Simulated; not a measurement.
C$_{2}$H$_{4}$OSi: molecular dynamics

The run: molecular dynamics of C$_{2}$H$_{4}$OSi. Method and program: RKS revPBE/def2-SVP.

The geometry comes from this level: PBE0-D4/def2-TZVP. Figures and captions count atoms from 1; the log counts them from 0 in places.

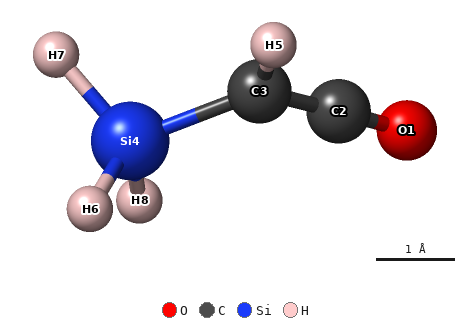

The structure as given in the input (ball-and-stick view, seen at a tilt; atoms are numbered from 1 in the order of the input). Bond lengths as drawn: C–C 1.31 Å, C–H 1.08 Å, C–O 1.16 Å, C–Si 1.85 Å and H–Si 1.48 to 1.49 Å.

Input:
```yaml
crystal:
  periodic: [false, false, false]
  atoms:
    - {symbol: O, position_ang: [1.434399, -1.284872, 1.947165]}
    - {symbol: C, position_ang: [1.186876, -0.644684, 1.017838]}
    - {symbol: C, position_ang: [0.866896, 0.072120, -0.027274]}
    - {symbol: Si, position_ang: [-0.904853, 0.278645, -0.507895]}
    - {symbol: H, position_ang: [1.678697, 0.527262, -0.583074]}
    - {symbol: H, position_ang: [-1.291097, 1.713660, -0.489318]}
    - {symbol: H, position_ang: [-1.142927, -0.245373, -1.878124]}
    - {symbol: H, position_ang: [-1.735891, -0.473958, 0.464983]}
basis:
  gaussian: {orbitals: def2-SVP}
hamiltonian: {xc: {name: revPBE}}
md: {timestep: 0.5 fs, n_steps: 20, ensemble: nvt_langevin, temperature: 1500, initial_velocities: maxwell_boltzmann, friction: 0.01, seed: 189}
```

Run on 2 threads of Arm Neoverse V1, 23 GiB of memory available, shared host.

Launch command:
```bash
dft run in.yaml --threads 2 --pin off --events-out ev --progress --plain --max-ram 4352MiB
```

What the program printed:
```
Functional definition: revPBE
  name "revPBE"
  cite "Zhang & Yang, Phys. Rev. Lett. 80, 890 (1998) doi:10.1103/PhysRevLett.80.890"
  cite "Perdew, Burke & Ernzerhof, Phys. Rev. Lett. 77, 3865 (1996) doi:10.1103/PhysRevLett.77.3865"
  parameter kappa = 1.245
  parameter beta = 0.06672455060314922
  exchange = pbe_x(kappa = kappa, mu = beta*pi^2/3)
  correlation = pbe_c(beta = beta)
887 factors; their error is unknown
mean field evaluation 1: about -12048.7804 eV, gradient 5.0e1 eV
mean field evaluation 2: about -12042.6935 eV, gradient 6.7e1 eV
mean field evaluation 4: about -12054.5571 eV, gradient 7.2e0 eV
mean field evaluation 8: about -12054.6256 eV, gradient 1.5e-1 eV
mean field evaluation 16: about -12054.6257 eV, gradient 1.6e-5 eV
mean field -12054.62569538 eV, -442.9993233863 hartree, gradient 1.6e-5 eV, S^2 0.000000; 0 other end points of the search recorded, 0 dependent functions left out
the calculation of the forces begins
reference -12054.62573268 eV, -442.9993247572 hartree; 19, 19 occupied and 61, 61 virtual orbitals, 887 factors
md step     0: t =     0.00 fs  T =  1312.5 K  F+E_penalty+E_count = -12054.62569538 eV  E_kin = 1.357230 eV  (26 SCF iters)
these checks for a lower state are left out or cut short: starts, cluster_reference, orbital_swaps, neighbouring_geometries, increment
887 factors; their error is unknown
mean field -12054.58265670 eV, -442.9977417441 hartree, gradient 2.4e-5 eV, S^2 0.000000; 0 other end points of the search recorded, 0 dependent functions left out
[... from here on the field's lines of each further geometry are left out, up to the last ...]
md step     1: t =     0.50 fs  T =  1317.2 K  F+E_penalty+E_count = -12054.58265670 eV  E_kin = 1.362104 eV  (29 SCF iters)
md step     2: t =     1.00 fs  T =  1367.3 K  F+E_penalty+E_count = -12054.51820691 eV  E_kin = 1.413880 eV  (29 SCF iters)
md step     3: t =     1.50 fs  T =  1388.0 K  F+E_penalty+E_count = -12054.43703408 eV  E_kin = 1.435284 eV  (28 SCF iters)
md step     4: t =     2.00 fs  T =  1250.5 K  F+E_penalty+E_count = -12054.34554280 eV  E_kin = 1.293153 eV  (28 SCF iters)
md step     5: t =     2.50 fs  T =  1250.7 K  F+E_penalty+E_count = -12054.26049792 eV  E_kin = 1.293335 eV  (30 SCF iters)
md step     6: t =     3.00 fs  T =  1180.4 K  F+E_penalty+E_count = -12054.19294636 eV  E_kin = 1.220675 eV  (28 SCF iters)
md step     7: t =     3.50 fs  T =  1176.2 K  F+E_penalty+E_count = -12054.14976788 eV  E_kin = 1.216239 eV  (28 SCF iters)
md step     8: t =     4.00 fs  T =  1227.3 K  F+E_penalty+E_count = -12054.11601695 eV  E_kin = 1.269088 eV  (30 SCF iters)
md step     9: t =     4.50 fs  T =  1194.3 K  F+E_penalty+E_count = -12054.08504614 eV  E_kin = 1.235018 eV  (31 SCF iters)
md step    10: t =     5.00 fs  T =  1153.8 K  F+E_penalty+E_count = -12054.06179478 eV  E_kin = 1.193164 eV  (31 SCF iters)
md step    11: t =     5.50 fs  T =  1120.5 K  F+E_penalty+E_count = -12054.04074811 eV  E_kin = 1.158703 eV  (31 SCF iters)
md step    12: t =     6.00 fs  T =  1180.9 K  F+E_penalty+E_count = -12054.01201812 eV  E_kin = 1.221110 eV  (31 SCF iters)
md step    13: t =     6.50 fs  T =  1044.4 K  F+E_penalty+E_count = -12053.96965071 eV  E_kin = 1.079987 eV  (31 SCF iters)
md step    14: t =     7.00 fs  T =  1043.8 K  F+E_penalty+E_count = -12053.91396393 eV  E_kin = 1.079358 eV  (31 SCF iters)
md step    15: t =     7.50 fs  T =   897.7 K  F+E_penalty+E_count = -12053.84807820 eV  E_kin = 0.928248 eV  (30 SCF iters)
md step    16: t =     8.00 fs  T =   813.7 K  F+E_penalty+E_count = -12053.78915884 eV  E_kin = 0.841470 eV  (31 SCF iters)
md step    17: t =     8.50 fs  T =   797.3 K  F+E_penalty+E_count = -12053.74463857 eV  E_kin = 0.824454 eV  (29 SCF iters)
md step    18: t =     9.00 fs  T =   704.5 K  F+E_penalty+E_count = -12053.71000956 eV  E_kin = 0.728497 eV  (32 SCF iters)
md step    19: t =     9.50 fs  T =   676.0 K  F+E_penalty+E_count = -12053.68386807 eV  E_kin = 0.699019 eV  (32 SCF iters)
the calculation of the forces begins
reference -12053.66542071 eV, -442.9640339431 hartree; 19, 19 occupied and 61, 61 virtual orbitals, 887 factors
887 factors; their error is unknown
mean field evaluation 192: about -12053.6654 eV, gradient 3.6e-3 eV
mean field -12053.66538443 eV, -442.9640326099 hartree, gradient 1.9e-5 eV, S^2 0.000000; 1 other end points of the search recorded, 0 dependent functions left out
the calculation of the forces begins
reference -12053.66542071 eV, -442.9640339431 hartree; 19, 19 occupied and 61, 61 virtual orbitals, 887 factors
md step    20: t =    10.00 fs  T =   699.2 K  F+E_penalty+E_count = -12053.66538443 eV  E_kin = 0.722997 eV  (29 SCF iters)
```

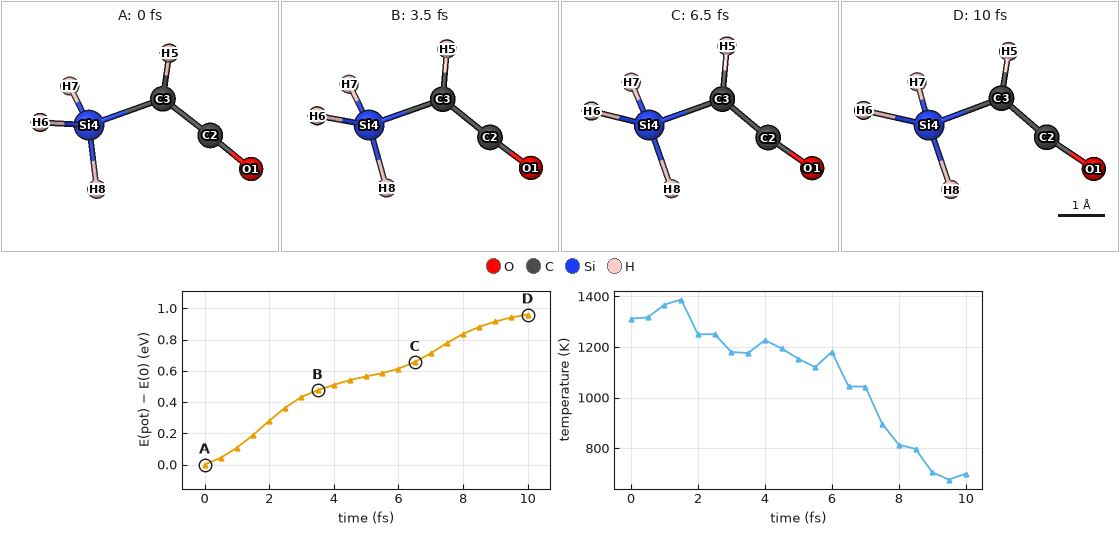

Frames of the molecular dynamics (ball-and-stick, seen at a tilt) above the curves, on which the letters mark them. The trajectory kept here has 21 frames over 10 fs. The temperature starts at 1312 K, ranges from 676 to 1388 K and averages 921 K over the second half. The potential energy ends 0.960 eV above its first value. After an unweighted best fit of the last frame on the first, the root-mean-square displacement is 0.29 Å.

```
Total energy: -12053.66542071 eV, -442.9640339431 hartree
Atom 0 at     1.534279    -1.372591     1.877375 Å, force    -2.272298     2.631191    -3.680488 eV/Å
Atom 1 at     1.105834    -0.677214     0.942504 Å, force     3.458538    -2.991499     4.482023 eV/Å
Atom 2 at     0.856636     0.190499    -0.008121 Å, force     0.037122     0.314694    -1.093746 eV/Å
Atom 3 at    -0.908291     0.310444    -0.477663 Å, force    -1.579587     1.016400    -0.725385 eV/Å
Atom 4 at     1.421186     0.094761    -0.956062 Å, force     0.577700     0.205600     0.397756 eV/Å
Atom 5 at    -1.585182     1.778771    -0.814813 Å, force     0.648918    -1.394757     1.058325 eV/Å
Atom 6 at    -0.935571    -0.159712    -1.908866 Å, force    -0.167209    -0.468459     0.074641 eV/Å
Atom 7 at    -1.458405    -0.690885     0.552477 Å, force    -0.703185     0.686831    -0.513126 eV/Å
Dipole moment:    -0.077921     0.047361    -0.264285 e Å
```

Trajectory as extended XYZ (Å, eV, eV/Å), 12 of the 21 frames kept, from step=0 to step=20:
```
8
Properties=species:S:1:pos:R:3:forces:R:3 step=0 time_fs=0.0 energy=-12054.62570 temperature=1312.5
O     1.4344   -1.2849    1.9472    0.5021  -1.3081   1.8987
C     1.1869   -0.6447    1.0178   -0.0713   0.4935  -0.7039
C     0.8669    0.0721   -0.0273   -0.3014   0.3924  -0.5863
Si   -0.9049    0.2786   -0.5079   -0.1227   0.0616  -0.0994
H     1.6787    0.5273   -0.5831    0.4484   0.3006  -0.3760
H    -1.2911    1.7137   -0.4893   -0.1351   0.3579  -0.0045
H    -1.1429   -0.2454   -1.8781   -0.0981  -0.1261  -0.3476
H    -1.7359   -0.4740    0.4650   -0.2218  -0.1719   0.2190
8
Properties=species:S:1:pos:R:3:forces:R:3 step=2 time_fs=1.0 energy=-12054.51821 temperature=1367.3
O     1.4403   -1.2855    1.9326    0.9428  -2.5809   3.6876
C     1.1771   -0.6582    1.0225   -0.4454   2.0892  -2.8910
C     0.8666    0.0842   -0.0166   -0.8545  -0.0227  -0.0583
Si   -0.9033    0.2834   -0.5040    0.0593  -0.5188  -0.4736
H     1.6404    0.4818   -0.6344    1.0291   0.4647  -0.6233
H    -1.3063    1.6856   -0.5418   -0.2867   0.8584   0.1195
H    -1.1476   -0.2352   -1.8960   -0.0201  -0.1200  -0.0337
H    -1.6784   -0.4989    0.4807   -0.4246  -0.1701   0.2730
8
Properties=species:S:1:pos:R:3:forces:R:3 step=4 time_fs=2.0 energy=-12054.34554 temperature=1250.5
O     1.4470   -1.2870    1.9183    1.4420  -3.8008   5.4073
C     1.1672   -0.6713    1.0256   -0.8751   3.6779  -5.0849
C     0.8665    0.0979   -0.0086   -0.8564  -0.1717   0.1496
Si   -0.9025    0.2872   -0.5011    0.2134  -1.1466  -0.7131
H     1.6095    0.4402   -0.6976    1.0697   0.3168  -0.4780
H    -1.3230    1.6571   -0.5935   -0.4597   1.3500   0.2062
H    -1.1479   -0.2307   -1.9152    0.0450  -0.1175   0.2724
H    -1.6187   -0.5268    0.5023   -0.5789  -0.1081   0.2405
8
Properties=species:S:1:pos:R:3:forces:R:3 step=5 time_fs=2.5 energy=-12054.26050 temperature=1250.7
O     1.4511   -1.2883    1.9119    1.6299  -4.1979   5.9643
C     1.1623   -0.6766    1.0255   -1.0068   4.1852  -5.7859
C     0.8660    0.1039   -0.0048   -0.6968  -0.1084   0.0001
Si   -0.9027    0.2889   -0.4998    0.2787  -1.3749  -0.8190
H     1.5961    0.4186   -0.7321    0.9157   0.1769  -0.2420
H    -1.3313    1.6467   -0.6165   -0.5290   1.5111   0.2416
H    -1.1450   -0.2282   -1.9258    0.0706  -0.1148   0.4177
H    -1.5886   -0.5420    0.5114   -0.6623  -0.0772   0.2233
8
Properties=species:S:1:pos:R:3:forces:R:3 step=7 time_fs=3.5 energy=-12054.14977 temperature=1176.2
O     1.4606   -1.2934    1.9020    1.6747  -4.2359   5.9796
C     1.1518   -0.6832    1.0217   -0.9072   4.3048  -5.9202
C     0.8643    0.1164    0.0016   -0.1647   0.1478  -0.7020
Si   -0.9028    0.2919   -0.4962    0.2516  -1.4860  -1.0016
H     1.5743    0.3745   -0.8043    0.4002  -0.1129   0.4924
H    -1.3489    1.6401   -0.6622   -0.5618   1.4957   0.3317
H    -1.1333   -0.2196   -1.9467    0.1051  -0.1275   0.6785
H    -1.5326   -0.5698    0.5316   -0.7979   0.0140   0.1416
8
Properties=species:S:1:pos:R:3:forces:R:3 step=9 time_fs=4.5 energy=-12054.08505 temperature=1194.3
O     1.4719   -1.3014    1.8950    1.2893  -3.4474   4.7977
C     1.1398   -0.6861    1.0133   -0.3409   3.4402  -4.6569
C     0.8622    0.1304    0.0077    0.3505   0.4133  -1.6594
Si   -0.9031    0.2943   -0.4913    0.0264  -1.2799  -1.1223
H     1.5541    0.3289   -0.8757   -0.1223  -0.2825   1.3255
H    -1.3692    1.6477   -0.7068   -0.4736   1.1410   0.4655
H    -1.1159   -0.2075   -1.9639    0.1223  -0.1617   0.8754
H    -1.4921   -0.5995    0.5505   -0.8516   0.1770  -0.0255
8
Properties=species:S:1:pos:R:3:forces:R:3 step=11 time_fs=5.5 energy=-12054.04075 temperature=1120.5
O     1.4845   -1.3128    1.8911    0.4826  -1.9859   2.6599
C     1.1276   -0.6855    0.9998    0.6615   1.7363  -2.2144
C     0.8602    0.1439    0.0121    0.6483   0.6709  -2.5831
Si   -0.9039    0.2969   -0.4868   -0.2882  -0.8444  -1.1661
H     1.5360    0.2846   -0.9322   -0.4553  -0.2857   1.9395
H    -1.3985    1.6666   -0.7422   -0.2894   0.5813   0.6294
H    -1.0918   -0.1935   -1.9706    0.1086  -0.2165   0.9402
H    -1.4621   -0.6271    0.5658   -0.8680   0.3439  -0.2054
8
Properties=species:S:1:pos:R:3:forces:R:3 step=13 time_fs=6.5 energy=-12053.96965 temperature=1044.4
O     1.4984   -1.3270    1.8882   -0.4448  -0.4073   0.3835
C     1.1181   -0.6840    0.9825    1.7403  -0.1300   0.4417
C     0.8575    0.1558    0.0131    0.7785   0.8597  -3.1976
Si   -0.9044    0.2989   -0.4837   -0.6883  -0.2759  -1.1632
H     1.5160    0.2406   -0.9688   -0.5695  -0.1761   2.2125
H    -1.4388    1.6950   -0.7698   -0.0321  -0.0812   0.8015
H    -1.0604   -0.1793   -1.9680    0.0690  -0.2792   0.8819
H    -1.4448   -0.6529    0.5727   -0.8532   0.4901  -0.3603
8
Properties=species:S:1:pos:R:3:forces:R:3 step=15 time_fs=7.5 energy=-12053.84808 temperature=897.7
O     1.5103   -1.3415    1.8861   -1.2363   0.8977  -1.4506
C     1.1111   -0.6812    0.9663    2.6109  -1.6294   2.5449
C     0.8555    0.1667    0.0104    0.8067   0.9048  -3.3884
Si   -0.9049    0.3008   -0.4810   -1.0584   0.2467  -1.1244
H     1.4940    0.1954   -0.9883   -0.5241  -0.0193   2.2026
H    -1.4825    1.7257   -0.7944    0.2189  -0.6530   0.9535
H    -1.0237   -0.1638   -1.9592    0.0091  -0.3527   0.7393
H    -1.4355   -0.6749    0.5742   -0.8268   0.6052  -0.4769
8
Properties=species:S:1:pos:R:3:forces:R:3 step=16 time_fs=8.0 energy=-12053.78916 temperature=813.7
O     1.5159   -1.3484    1.8848   -1.5391   1.3924  -2.1214
C     1.1088   -0.6799    0.9598    2.9252  -2.1669   3.2843
C     0.8552    0.1714    0.0083    0.7445   0.8769  -3.2859
Si   -0.9053    0.3023   -0.4797   -1.2118   0.4560  -1.0678
H     1.4804    0.1744   -0.9906   -0.4209   0.0547   2.0670
H    -1.5033    1.7411   -0.8053    0.3299  -0.8837   1.0110
H    -1.0053   -0.1590   -1.9514   -0.0254  -0.3852   0.6365
H    -1.4356   -0.6826    0.5741   -0.8024   0.6557  -0.5237
8
Properties=species:S:1:pos:R:3:forces:R:3 step=18 time_fs=9.0 energy=-12053.71001 temperature=704.5
O     1.5259   -1.3617    1.8813   -1.9852   2.1301  -3.0752
C     1.1064   -0.6783    0.9497    3.3099  -2.7833   4.1430
C     0.8562    0.1812    0.0014    0.4315   0.6503  -2.4471
Si   -0.9060    0.3061   -0.4783   -1.4587   0.7627  -0.8984
H     1.4463    0.1354   -0.9791    0.0249   0.1672   1.3907
H    -1.5461    1.7651   -0.8187    0.5167  -1.2123   1.0732
H    -0.9699   -0.1557   -1.9324   -0.0927  -0.4345   0.3879
H    -1.4420   -0.6921    0.5690   -0.7464   0.7198  -0.5740
8
Properties=species:S:1:pos:R:3:forces:R:3 step=20 time_fs=10.0 energy=-12053.66538 temperature=699.2
O     1.5343   -1.3726    1.8774   -2.2723   2.6312  -3.6805
C     1.1058   -0.6772    0.9425    3.4585  -2.9915   4.4820
C     0.8566    0.1905   -0.0081    0.0371   0.3147  -1.0937
Si   -0.9083    0.3104   -0.4777   -1.5796   1.0164  -0.7254
H     1.4212    0.0948   -0.9561    0.5777   0.2056   0.3978
H    -1.5852    1.7788   -0.8148    0.6489  -1.3948   1.0583
H    -0.9356   -0.1597   -1.9089   -0.1672  -0.4685   0.0746
H    -1.4584   -0.6909    0.5525   -0.7032   0.6868  -0.5131
```

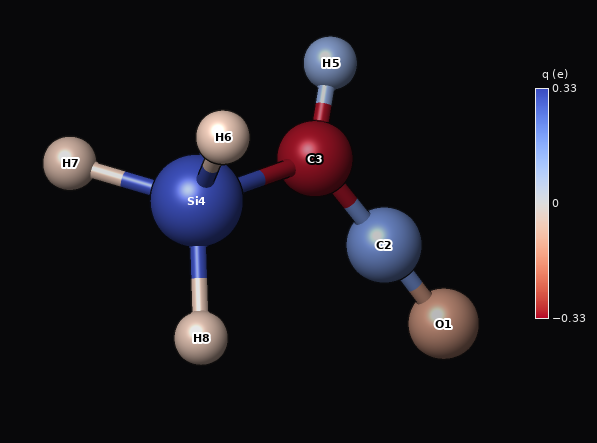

Mulliken charges, as the colour of each atom (ball-and-stick view, seen at a tilt; atoms are numbered from 1 in the order of the input). By element: O −0.12, C −0.32 to +0.17, Si +0.32 and H −0.06 to +0.12 e.

Results in brief:

| quantity | value |
| --- | --- |
| outcome | finished |
| mean temperature over the second half | 921 K |
| trajectory | 20 steps, 10 fs |
| ensemble | nvt_langevin |
| temperature in the input | 1500 K |
| time step | 0.5 fs |
| potential energy (last step) | −12053.6654 eV |
| SCF solution under orbital rotations (last step) | stable |
| largest force (length of the vector) (last step) | 6.403 eV/Å |
| dipole moment (last step) | 1.34 D |
| wall time | 24 s (CPU time 45 s) |
| peak memory | 0.13 GiB |

Remarks:

So short a trajectory is not equilibrated. The logged temperature at the start can lie below the typed one, since it is counted over all degrees of freedom. The temperature stays far from the 1500 K of the thermostat over the second half: the run isn't equilibrated.
